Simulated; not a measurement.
# ZnO: vibrational heat capacity

Zincite (ZnO), hexagonal, space group P6₃mc (No. 186); a = 3.187 Å and c = 5.152 Å. The phonons behind the curve were computed with LDA from the forces in 3 × 3 × 2 supercells with displaced atoms, at the computed lattice constants.

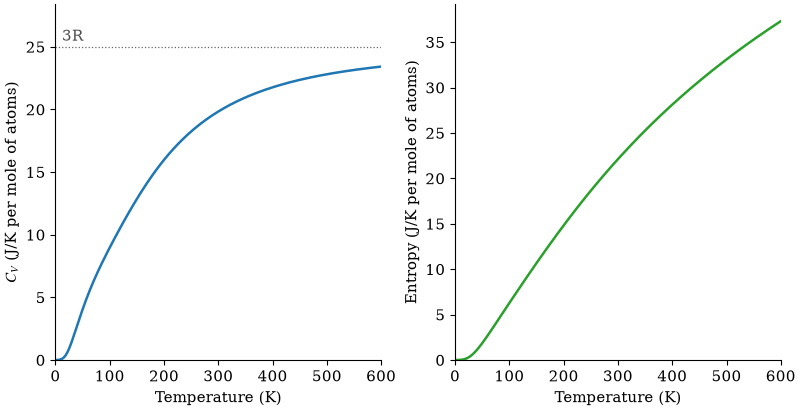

At 300 K the heat capacity is 19.8 J/K per mole of atoms, 80 % of the classical 3R = 24.9. It passes half of the classical value at 145 K. The highest phonon frequency is 562 cm⁻¹, which corresponds to 808 K: far below that temperature the stiffest modes are hardly excited. The vibrational entropy at 300 K is 22.1 J/K per mole of atoms. The calculation is harmonic and at constant volume, so a measured heat capacity at constant pressure lies somewhat higher at high temperature.

Run time: 11 min on 1 × NVIDIA GB200 (shared by up to 2 runs) with 18 threads of Arm Neoverse V2, shared host (finite-displacement phonons and thermal conductivity, LDA, ZnO, 4 atoms in the unit cell, k-mesh 9×9×6, cutoff 420 eV, supercell 3×3×2, third-order supercell 3×3×2, dense mesh 17×17×9).
